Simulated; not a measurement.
## SiC (Moissanite 3C, F-43m): free strain along [-110] against strain, fitted and tested on a withheld row

System: SiC (Moissanite 3C, F-43m), 1 C and 1 Si in the cell. From the study “SiC (Moissanite 3C, F-43m) under uniaxial strain along [110]”.

Method: DFT PBE, scalar-relativistic, plane waves, PAW; PAW set soft_1. Settings shared by all rows: cutoff 420 eV. Only the zone centre was solved, so an instability at another wavevector cannot show here.

Stress is positive in compression; energies are extrapolated to zero smearing, and E0 is that at rest; the edges not held and the atoms are relaxed in each cell.

Computed values, one withheld:

| strain (%) | free strain along [-110] (%) |
| --- | --- |
| -4 | -0.2341 |
| -3 | -0.1755 |
| -2 | -0.1167 |
| -1 | -0.0580 |
| 0 | 0.0000 |
| 1 | ? |
| 2 | 0.1137 |
| 3 | 0.1701 |
| 4 | 0.2267 |

Q: Choose a law, fit it, and give the withheld free strain along [-110] (strain = 1 %).

**Law.** A free edge answers a strain in proportion at first, so a cubic holds the ratio and its change. In symbols, y = c0 + c1 x + c2 x² + c3 x³, both in %, with free strain along [-110] in %.

**Fit.** Least squares on 8 rows gives c0 = -4.0683e-4, c1 = 0.057573, c2 = -2.1983e-4 and c3 = 1.9047e-6.

| strain (%) | computed | fit | computed − fit |
| --- | --- | --- | --- |
| -4 | -0.2341 | -0.23434 | 0.00024 |
| -3 | -0.1755 | -0.17516 | -0.00034 |
| -2 | -0.1167 | -0.11645 | -0.00025 |
| -1 | -0.0580 | -0.05820 | 0.00020 |
| 0 | 0.0000 | -0.00041 | 0.00041 |
| 2 | 0.1137 | 0.11388 | -0.00018 |
| 3 | 0.1701 | 0.17039 | -0.00029 |
| 4 | 0.2267 | 0.22649 | 0.00021 |

At zero strain the ratio is −c1 = -0.0576, the Poisson ratio for this pair of directions.

**Prediction.** At strain = 1 % the law predicts 0.05695 %. The computed value is 0.0564 %, 0.00055 below the prediction (1.0 % of it). The row lies between fitted rows, so this is an interpolation. The miss is 2 times the rms residual of the fit, 0.00027.

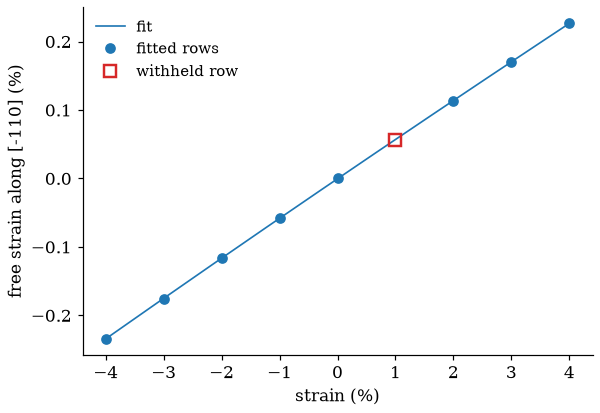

The rows, the fitted law and the withheld row.

Wall times in the study that this comes from, which may hold more runs than are used here (PBE, SiC, 2 atoms, cutoff 420 eV), all on 4 threads of Arm Neoverse V2, shared host:

| run | k-mesh | runs | wall time |
| --- | --- | --- | --- |
| cell relaxation | 10×10×10 | 1 | 1.9 s |
| cell relaxation | 12×12×12 | 9 | 0.94 to 10 s each |
| DFPT phonons | 12×12×12 | 9 | 6.9 to 8.6 s each |

[Hosts, paths, dates, database ids (printed as entryN), source tags and the programs' standing remarks are cut or masked in the printed files.]
